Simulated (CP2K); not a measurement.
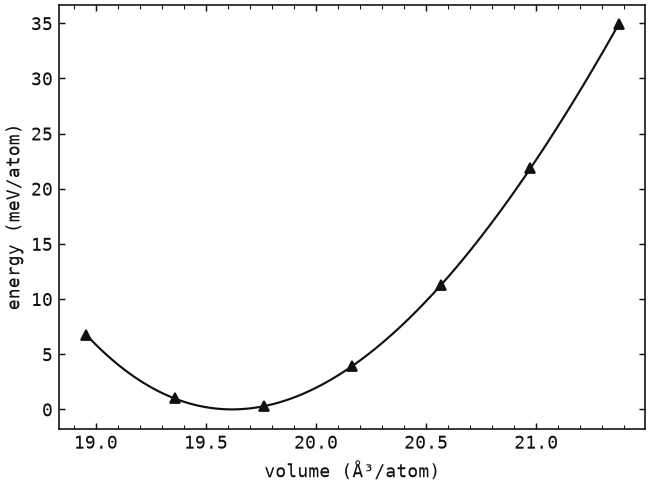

The plot gives the computed energy against volume for Si, space group Fd-3m (No. 227).

The given structure:
```
CELL_PARAMETERS angstrom
3.84928 0.00000 0.00000
1.92464 3.33357 0.00000
1.92464 1.11119 3.14292
ATOMIC_POSITIONS crystal
Si 0.50000 0.50000 0.50000
Si 0.75000 0.75000 0.75000
```

Method: tight-binding or semiempirical theory, no spin polarisation; energies at scaled volumes of the given cell, shape and fractions fixed, counted from the fit's minimum, third-order Birch-Murnaghan fit (CP2K 2026.2). Level: GFN2-xTB.

- k mesh: 8×8×8
- occupations: Fermi–Dirac
- smearing width: 0.0259 eV
- potentials: tight binding parameters

**What equilibrium volume and bulk modulus follow from the curve?**

A third-order Birch–Murnaghan fit gives V0 = 19.62 Å³/atom, B0 = 88.9 GPa.

Cost: the GFN2-xTB equation of state behind this (2 atoms in its input) needed 16 s of wall time on 2 threads of Arm Neoverse V1. The host was shared with other jobs.
